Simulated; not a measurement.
# Bands of Zn₂SeS along high-symmetry lines by PBEsol and r²SCAN

Zn₂SeS in the trigonal space group R3m, a = 3.860 Å and c = 18.936 Å. The same cell and path were run with PBEsol and r²SCAN. Each set has its zero at its own valence-band top.

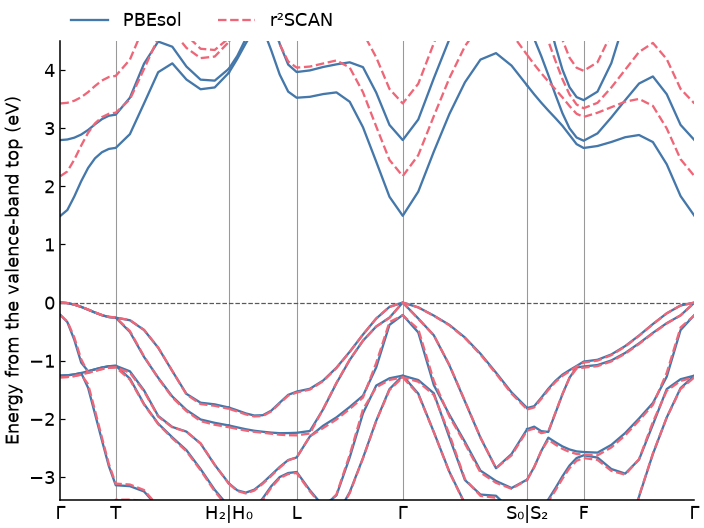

| functional | gap on the path (eV) | smallest vertical gap (eV) | valence top | conduction bottom |
| --- | --- | --- | --- | --- |
| PBEsol | 1.49 | 1.49 | Γ | Γ |
| r²SCAN | 2.17 | 2.17 | Γ | Γ |

r²SCAN gives the widest gap on this path, 2.17 eV, and PBEsol the narrowest, 1.49 eV: 0.68 eV apart. Both band edges stay at the same points. The run leaves out spin–orbit coupling, which splits some of these bands by up to a few tenths of an eV. The structure is taken as given: this run doesn't tell whether it is the form that the compound takes at room conditions.

Values given without a source come from calculations.

What the underlying runs cost (Zn2SeS, 4 atoms, k-mesh 9×9×9), all on 2 threads of Intel Xeon Platinum 8488C (Sapphire Rapids), shared host:

| run | level | cutoff | dense mesh | wall time |
| --- | --- | --- | --- | --- |
| cell relaxation | PBEsol+D4 | 420 eV | – | 20 s |
| SCF, dense-mesh levels and bands, from a saved state | PBEsol+D4 | 420 eV | 18×18×18 | 38 s |
| SCF | r2SCAN+D4 | 500 eV | – | 17 s |
| SCF, dense-mesh levels and bands, from a saved state | r2SCAN+D4 | 500 eV | 18×18×18 | 79 s |
